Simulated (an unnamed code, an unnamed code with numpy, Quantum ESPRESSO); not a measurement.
# Quantum ESPRESSO and the unnamed code on the carriers of KBr, part 4 of 4

Wanted: the same band-edge quantities of KBr from two programs at one cell.

Quantum ESPRESSO 7.5 and the unnamed code; DFT LDA, scalar-relativistic, plane waves, GBRV ultrasoft pseudopotentials (the session's first sound run).

So far, mean eps_0 (ions relaxed, fixed cell): step 8 (modes, infrared intensities and the static constant …) 4.72.

### Step 9. Bands over the whole zone, the unnamed code

This step: DFT LDA, scalar-relativistic, plane waves, PAW (unnamed code).

Input file input.yaml:

```yaml
crystal:
  lattice:
    - [0.0, 3.169916673, 3.169916673]
    - [3.169916673, 0.0, 3.169916673]
    - [3.169916673, 3.169916673, 0.0]
  atoms:
    - { symbol: K, position: [0.0, 0.0, 0.0] }
    - { symbol: Br, position: [0.5, 0.5, 0.5] }
kpoints:
  mp_grid: { grid: [6, 6, 6] }
  band_path:
    path:
      - [[0.0, 0.0, 0.0], [0.5, 0.0, 0.5], [0.625, 0.25, 0.625]]
      - [[0.375, 0.375, 0.75], [0.0, 0.0, 0.0], [0.5, 0.5, 0.5], [0.5, 0.25, 0.75], [0.5, 0.0, 0.5]]
    npoints: 8
hamiltonian:
  xc: lda
scf:
  occupations: { method: gaussian, width: 0.01 }
  n_extra_bands: 8
output:
  eigenvalues: true
  boltztrap: { nscf_kmesh: [18, 18, 18] }
checkpoint:
  read: start.run
  write: ck
  compress: false
  write_wavefunctions: false
  write_every: 100000
```

Run with:

```sh
$ dft run input.yaml --threads 4 --pin off --max-ram 9216MiB --backend cpu --events-out ev --progress --plain --runs-dir out
```

Numbers of over 12 decimals in the logs are rounded to 6 here.

What it wrote:

```text
scf.n_extra_bands = 8 over 8 filled bands (N_el = 16.0): the run solves 16 bands
Engine: dft, aarch64-unknown-linux-gnu
Pseudopotentials: kind: paw
Pseudopotential: K, paw, valence charge 9, recommended cutoff 420 eV (normal), K.paw
Pseudopotential: Br, paw, valence charge 7, recommended cutoff 420 eV (normal), Br.paw
Functional definition: SPW92
  exchange = slater_x
  correlation = pw_c
Crystal: 2 atoms, lattice volume = 63.705 Å³
[...]
--- Band table (eV; the first three rows and the last of 16) ---
  k-point 0: bands = [... 4 lower, -9.2494, 1.6733, 1.6733, 1.6733, 6.0394, 9.0209, 9.0209, 9.0209, ... 4 higher]
  k-point 1: bands = [... 4 lower, -9.1684, 1.1886, 1.5460, 1.5460, 6.7988, 8.8929, 9.3887, 9.3887, ... 4 higher]
  k-point 2: bands = [... 4 lower, -9.0173, 0.4584, 1.3122, 1.3122, 7.8596, 9.3976, 10.3734, 10.3734, ... 4 higher]
  k-point 15: bands = [... 4 lower, -9.1772, 0.8135, 1.0510, 1.1239, 7.9406, 9.7785, 9.9665, 11.1217, ... 4 higher]
[key lines of the parts left out:]
SCF converged after 2 iterations
Free energy (F): -4193.637010 eV
Fermi energy:    3.856360 eV
```

Elapsed: 2.4 s, on 4 threads of Arm Neoverse V1, shared host; peak memory 0.33 GiB; 8.5 s of CPU time.

This step gave:

```
free energy                         : -4193.6370 eV
energy per atom                     : -2096.8185 eV
gap on the ground-state mesh        : 4.366 eV
direct gap on the ground-state mesh : 4.366 eV
```

Electronic bands along the path, in eV, zero at the Fermi level of the run; v1 is the highest filled band, c1 the lowest empty one:

| point | v3 | v2 | v1 | c1 | c2 | c3 | c4 |
| --- | --- | --- | --- | --- | --- | --- | --- |
| Γ | -2.18 | -2.18 | -2.18 | 2.18 | 5.17 | 5.17 | 5.17 |
| X | -3.16 | -2.52 | -2.52 | 3.21 | 5.13 | 7.19 | 7.64 |
| U | -3.03 | -3.00 | -2.61 | 4.09 | 6.22 | 6.34 | 7.18 |
| jump to K | -3.03 | -3.00 | -2.61 | 4.09 | 6.22 | 6.34 | 7.18 |
| Γ | -2.18 | -2.18 | -2.18 | 2.18 | 5.17 | 5.17 | 5.17 |
| L | -3.70 | -2.65 | -2.65 | 4.31 | 6.18 | 7.63 | 7.63 |
| W | -2.90 | -2.90 | -2.89 | 5.03 | 5.03 | 6.25 | 7.04 |
| X | -3.16 | -2.52 | -2.52 | 3.21 | 5.13 | 7.19 | 7.64 |

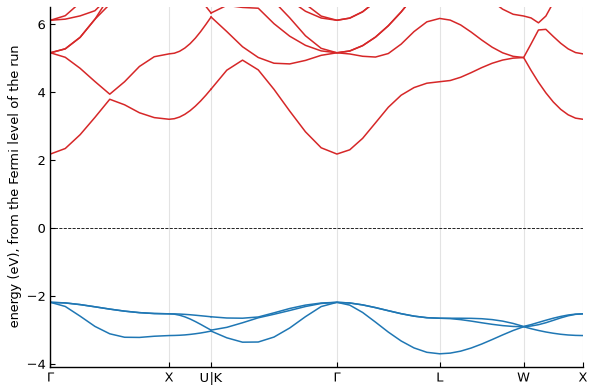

Electronic bands along the path; lines of filled and empty bands in two colours.

The path shows a direct gap of 4.37 eV (valence top at Γ, conduction bottom at Γ).

### Step 10. Effective masses, the unnamed code

input.yaml, the sections that differ from step 9:

```yaml
kpoints:
  mp_grid: { grid: [6, 6, 6] }
output:
  eigenvalues: true
  eigenstates:
    kpoints:
      - [0.0, 0.0, 0.0]
      - [0.0, 0.004036063, 0.004036063]
      - [0.004036063, 0.0, 0.004036063]
      - [0.004036063, 0.004036063, 0.0]
      - [0.002853928, 0.002853928, 0.005707855]
      - [-0.002853928, 0.002853928, 0.0]
      - [0.002853928, 0.005707855, 0.002853928]
      - [-0.002853928, 0.0, 0.002853928]
      [... 98 more points cut here ...]
# crystal, hamiltonian, scf, checkpoint: as in step 9
```

What it wrote:

```text
[...]
Crystal: 2 atoms, lattice volume = 63.705 Å³
Basis set: ecut = 420 eV, 1243 PW (Γ)
Bands: 16, of which v1, the nominal top of the filled ones, is band 8 counted from 1 (7 counted from 0)
Symmetry: 48 space group operations
[...]
k-points: 16 of 216
[...]
--- Band table (eV; the first three rows and the last of 16) ---
  k-point 0: bands = [... 4 lower, -9.2494, 1.6733, 1.6733, 1.6733, 6.0394, 9.0209, 9.0209, 9.0209, ... 4 higher]
  k-point 1: bands = [... 4 lower, -9.1684, 1.1886, 1.5460, 1.5460, 6.7988, 8.8929, 9.3887, 9.3887, ... 4 higher]
  k-point 2: bands = [... 4 lower, -9.0173, 0.4584, 1.3122, 1.3122, 7.8596, 9.3976, 10.3734, 10.3734, ... 4 higher]
  k-point 15: bands = [... 4 lower, -9.1772, 0.8135, 1.0510, 1.1239, 7.9406, 9.7785, 9.9665, 11.1217, ... 4 higher]
[key lines of the parts left out:]
SCF converged after 2 iterations
Free energy (F): -4193.637010 eV
Fermi energy:    3.856360 eV
```

Wall time 1.6 s (4 threads); peak memory 0.29 GiB.

Numbers from this step:

```
gap                             : 4.366 eV
least direct gap at the extrema : 4.366 eV
```

Principal masses from central differences at 0.008 and 0.03 1/Å; none where several bands meet, where no mass tensor could be fitted or where the gap at the point is too small for a parabola. Band extrema:

| band | point | k1 | k2 | k3 | valleys in the zone | degeneracy | E - E_VBM (eV) | direct gap there (eV) | m1 (m_e) | m2 (m_e) | m3 (m_e) | DOS mass of one valley (m_e) | conductivity mass (m_e) | non-parabolicity (1/eV) |
| --- | --- | --- | --- | --- | --- | --- | --- | --- | --- | --- | --- | --- | --- | --- |
| conduction | Γ | 0 | 0 | 0 | 1 | 1 | 4.366 | 4.366 | 0.341 | 0.341 | 0.341 | 0.341 | 0.341 | - |
| valence | Γ | 0 | 0 | 0 | 1 | 3 | 0 | 4.366 | - | - | - | - | - | - |

Cartesian directions of the cell. Directional masses, by row:

```
      band  point  branch from the edge  offset from the edge (eV)  m along 100 (m_e)  m along 010 (m_e)  m along 001 (m_e)  m along 110 (m_e)  m along 101 (m_e)  m along 011 (m_e)  m along 111 (m_e)
conduction      Γ                     1                          0              0.341              0.341              0.341              0.341              0.341              0.341              0.341
   valence      Γ                     1                          0               3.16               3.16               3.16               3.16               3.16               3.16               2.17
   valence      Γ                     2                          0               3.16               3.16               3.16               1.87               1.87               1.87               2.17
   valence      Γ                     3                          0              0.446              0.446              0.446              0.494              0.494              0.494              0.512
```

The refined gap is 4.366 eV, within a few meV of the value on the ground-state mesh. The valence top is threefold here, which spin–orbit coupling would split.

### Step 11. Transport from the interpolated bands, the unnamed code

This step: DFT LDA, scalar-relativistic, plane waves, PAW (unnamed code with numpy post-processing).

Numbers from this step:

```
hole density-of-states mass at 300 K     : 4.47 m_e, all valleys
electron density-of-states mass at 300 K : 0.346 m_e, all valleys; rough where light
gap used                                 : 4.366 eV
```

Mean of the diagonal. The Seebeck coefficient by n-type doping:

```csv
n-type doping (cm^-3),300 K (μV/K),600 K (μV/K),900 K (μV/K)
1.0e17,-554,-646,-700
1.0e18,-357,-448,-501
3.0e18,-266,-354,-407
1.0e19,-172,-254,-306
3.0e19,-101,-169,-217
1.0e20,-48.6,-93.4,-131
3.0e20,-24.9,-49.4,-73.1
1.0e21,-12,-25.5,-
```

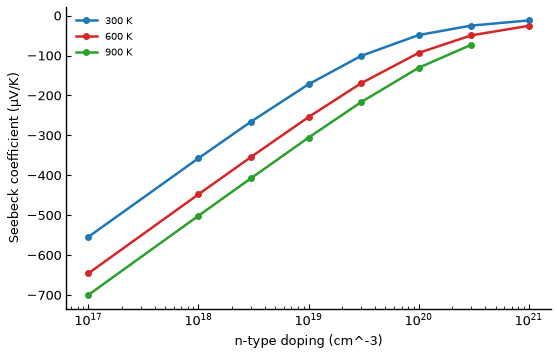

Seebeck coefficient against n-type doping.

Mean of the diagonal. Seebeck coefficient against p-type doping:

| p-type doping (cm^-3) | 300 K (μV/K) | 600 K (μV/K) | 900 K (μV/K) |
| --- | --- | --- | --- |
| 1.0e17 | 884 | 982 | 1045 |
| 1.0e18 | 686 | 784 | 846 |
| 3.0e18 | 591 | 689 | 752 |
| 1.0e19 | 488 | 586 | 648 |
| 3.0e19 | 394 | 491 | 554 |
| 1.0e20 | 292 | 389 | 450 |
| 3.0e20 | 204 | 297 | 357 |
| 1.0e21 | 121 | 202 | 259 |

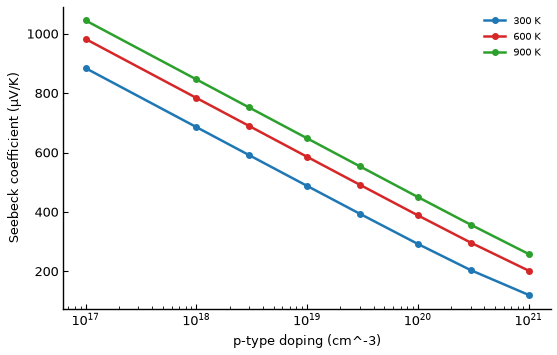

Seebeck coefficient against p-type doping.

Settings: bands on 18×18×18 points, 1247 star functions (5 a point), sums on 108×108×108; no shift of the gap.

The thermal density-of-states mass of electrons, 0.35 mₑ, agrees with 0.34 mₑ from the curvature and the valley count.

### Step 12. Deformation potentials, the unnamed code

Numbers from this step:

| Property | Result |
| --- | --- |
| bulk modulus | 21.9 GPa |
| conduction volume potential | -1.355 eV, from the deepest semicore band |
| valence volume potential | 1.675 eV, from the deepest semicore band |
| C11 | 54.3 GPa |
| C12 | 5.7 GPa |
| C44 | 5 GPa |
| shear deformation potential d | -1.414 eV (Bir-Pikus, valence band at Γ) |
| effective acoustic potentials | 1.36, 2.51 eV, electrons and holes, as the scattering model takes them: the volume part, with a shear part where a uniaxial potential or b and d were obtained; below cubic symmetry the r.m.s. over the strain directions that were run, each counted once |
| volume deformation potential of the gap | -3.031 eV, dE_gap/dlnV |
| pressure coefficient of the gap | 138.4 meV/GPa |

Central differences at +-0.005; hydro per unit volume strain; trig: xy = yz = xz; mean over a degenerate set; potential at the nuclei: smooth potential under a Gaussian of 0.2 Å, mean over atoms; neither reference gives absolute potentials. Deformation, by row:

| strain | band | point | kx (Å⁻¹) | ky (Å⁻¹) | kz (Å⁻¹) | dE/d(strain), from the electrostatic potential at the nuclei (eV) | the same from the deepest semicore band (eV) | lowest branch less the mean (eV) | highest branch less the mean (eV) |
| --- | --- | --- | --- | --- | --- | --- | --- | --- | --- |
| hydro | conduction | Γ | 0 | 0 | 0 | -2.219 | -1.355 | - | - |
| hydro | valence | Γ | 0 | 0 | 0 | 0.811 | 1.675 | 0 | 0 |
| zz | conduction | Γ | 0 | 0 | 0 | -2.216 | -1.351 | - | - |
| zz | valence | Γ | 0 | 0 | 0 | 0.813 | 1.678 | -0.753 | 0.376 |
| trig | conduction | Γ | 0 | 0 | 0 | -0.005 | -0.003 | - | - |
| trig | valence | Γ | 0 | 0 | 0 | 0 | 0.002 | -4.898 | 2.449 |

One per cent more volume, by uniform scaling, moves the gap of 4.37 eV by -30 meV.

### Step 13. Zone-centre phonons and dielectric response, the unnamed code

Phonons follow from the second derivative of the energy, found here by linear response.

This step: DFT LDA, scalar-relativistic, plane waves, PAW (unnamed code).

input.yaml, the sections that differ from step 10:

```yaml
scf:
  occupations: { method: fixed }
output:
  eigenvalues: true
phonons:
  method: dfpt
  dielectric: true
  rigid_motions: translations
# crystal, kpoints, hamiltonian: as in step 10
# checkpoint: removed
```

What it wrote:

```text
[...]
Crystal: 2 atoms, lattice volume = 63.705 Å³
Basis set: ecut = 420 eV, 1243 PW (Γ), exchange–correlation on 60×60×60 points (8 copies of the dense FFT grid, shifted against one another)
Bands: 12, of which v1, the nominal top of the filled ones, is band 8 counted from 1 (7 counted from 0)
Symmetry: 48 space group operations
k-points: 30 of 216 (irreducible under 8 space group operations, time reversal used)
[...]
optical modes at Γ + LO–TO along q̂ = [1.0000, 0.0000, 0.0000]:
      ω (cm⁻¹)  modes    IR ((D/Å)²/amu)
[...]
optical modes at Γ + LO–TO along q̂ = [0.0000, 1.0000, 0.0000]:
      ω (cm⁻¹)  modes    IR ((D/Å)²/amu)
        134.40      2             2.1176
        175.55      1             1.0588
  optical modes at Γ + LO–TO along q̂ = [0.0000, 0.0000, 1.0000]:
      ω (cm⁻¹)  modes    IR ((D/Å)²/amu)
        134.40      2             2.1176
        175.55      1             1.0588
[key lines of the parts left out:]
SCF converged after 8 iterations
Free energy (F): -4193.637008 eV
Fermi energy:    1.673360 eV
```

Wall time 7.1 s (4 threads); peak memory 0.41 GiB.

Numbers from this step:

```yaml
vbm_k: 0, 0, 0
cbm_k: 0, 0, 0
gamma_frequencies: 0, 0, 0, 134.4, 134.4, 134.4 cm⁻¹ (negative: imaginary), no LO-TO term
point_group: m-3m
```

ε∞:

```
2.78 0.00 0.00
0.00 2.78 0.00
0.00 0.00 2.78
```

ε₀ (ions relaxed, fixed cell):

```
4.74 0.00 0.00
0.00 4.74 0.00
0.00 0.00 4.74
```

Born charge (rows field, columns displacement) (e), principal values of the symmetric part by kind of site:

```csv
atom,atoms with these values,low,middle,high,mean
K1,1,1.10,1.10,1.10,1.10
Br2,1,-1.10,-1.10,-1.10,-1.10
```

In full for Br2:

```
-1.10  0.00  0.00
 0.00 -1.10  0.00
 0.00  0.00 -1.10
```

The ions raise the dielectric constant from 2.78 to 4.74, as means over the axes. At Γ itself the modes leave out the LO-TO term; with it the longitudinal polar modes lie above their transverse partners.

### Step 14. What came out

| Item | Value |
| --- | --- |
| gap | 4.36 (Quantum ESPRESSO), 4.37 (unnamed code) eV |
| electron conductivity mass | 0.34 (Quantum ESPRESSO), 0.341 (unnamed code) mₑ |
| Seebeck, n-type 1e19 cm⁻³, 300 K | -172 (Quantum ESPRESSO), -172 (unnamed code) µV/K |
| Seebeck, p-type 1e19 cm⁻³, 300 K | 488 (Quantum ESPRESSO), 488 (unnamed code) µV/K |
| volume deformation potential of the gap | -3.03 (Quantum ESPRESSO), -3.03 (unnamed code) eV |
| pressure coefficient of the gap | 141 (Quantum ESPRESSO), 138 (unnamed code) meV/GPa |
| bulk modulus | 21.4 (Quantum ESPRESSO), 21.9 (unnamed code) GPa |
| C44 | 4.9 (Quantum ESPRESSO), 5 (unnamed code) GPa |
| shear deformation potential b | -0.376 (Quantum ESPRESSO), -0.376 (unnamed code) eV |
| shear deformation potential d | -1.42 (Quantum ESPRESSO), -1.41 (unnamed code) eV |
| ε∞ | 2.78 (Quantum ESPRESSO), 2.78 (unnamed code) |
| static dielectric constant | 4.72 (Quantum ESPRESSO), 4.74 (unnamed code) |

What this shows: The gaps differ by 3 meV. Among the quantities of the table that exceed 0.2 in their units, and the masses, the largest relative difference is in the bulk modulus (2.3 %), and the median over these 12 is 0.3 %. The programs use different potentials, which explains part of the differences. Potentials of a single edge depend on each program's reference level, so only differences of edges are ranked here. The runs shown took, of CPU time, 39 s in the unnamed code, on shared hosts. The structure was relaxed in Quantum ESPRESSO beforehand. The strained runs behind the potentials are not shown. Semilocal functionals usually give gaps that are too small, and light masses that are too light along with them. Spin–orbit coupling is left out, which can shift and split bands of the heavier elements.

[Launcher and loader lines and one remark on files are left out of these logs.]

[Logs are printed without paths, hosts, clocks, repeated set-up lines and the standing remarks that a program may print on its own settings, such as how far it seeks lower states.]

[Hosts, paths, dates, database ids (printed as entryN), source tags and the programs' standing remarks are cut or masked in the printed files.]
